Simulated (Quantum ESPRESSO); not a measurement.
# Density of states and valence spectrum of square MgCl₂ monolayer compressed by 2 %

Square MgCl₂ monolayer compressed by 2 %, with a = 3.855 Å in the plane. Calculated in Quantum ESPRESSO with the PBEsol functional (a plane-wave cutoff of 544 eV and 8 × 8 × 1 k-points). Each shell's density of states is weighted with its atomic cross section and its angular factor (linearly polarised light, analyser at 0°) and broadened (Gaussian of 0.45 eV, Lorentzian of 0.2 eV growing by 0.08 eV per eV of depth). Atoms further below the surface count less.

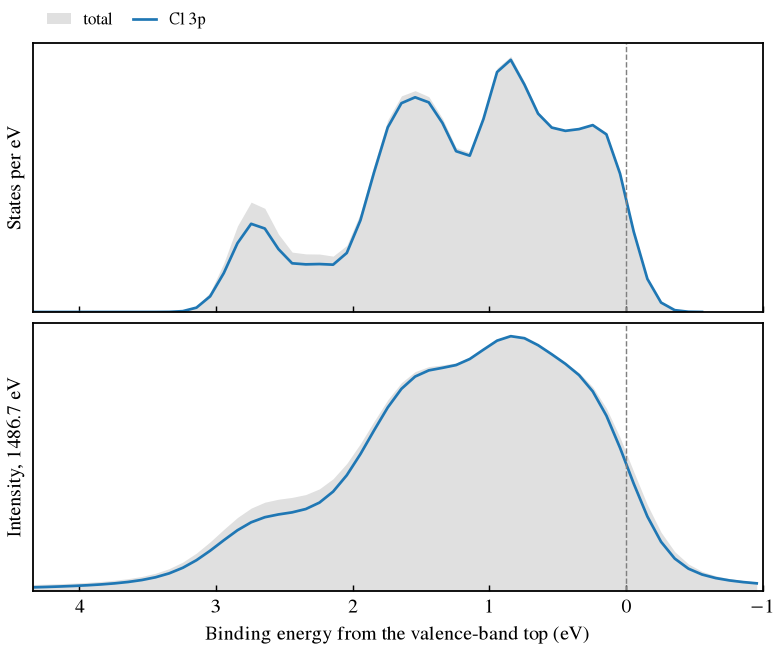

Nearly all filled states in the plot are Cl 3p, so the spectrum follows the density of states. In the plot the spectrum has its maximum at 0.8 eV (Cl 3p, 98 %). Another strong line lies outside the plot: Cl 3s at 12.7 eV.

Measured spectra hold satellites and a background too, and their peaks are shifted by self-energy effects.

Measured cost of this study's runs, whether or not they are used above (PBEsol, MgCl2, 3 atoms, k-mesh 8×8×1, cutoff 544.2 eV), all on 4 MPI ranks of Intel Xeon at 2.70GHz, shared host:

| program | run | wall time |
| --- | --- | --- |
| Quantum ESPRESSO's pw.x | SCF | 35 s |
| Quantum ESPRESSO's projwfc.x | projections | 2.2 s |

Each time is that of one step. Some steps read the files of earlier runs, which need not all be listed here.

[This study's Quantum ESPRESSO runs used version 7.5.]
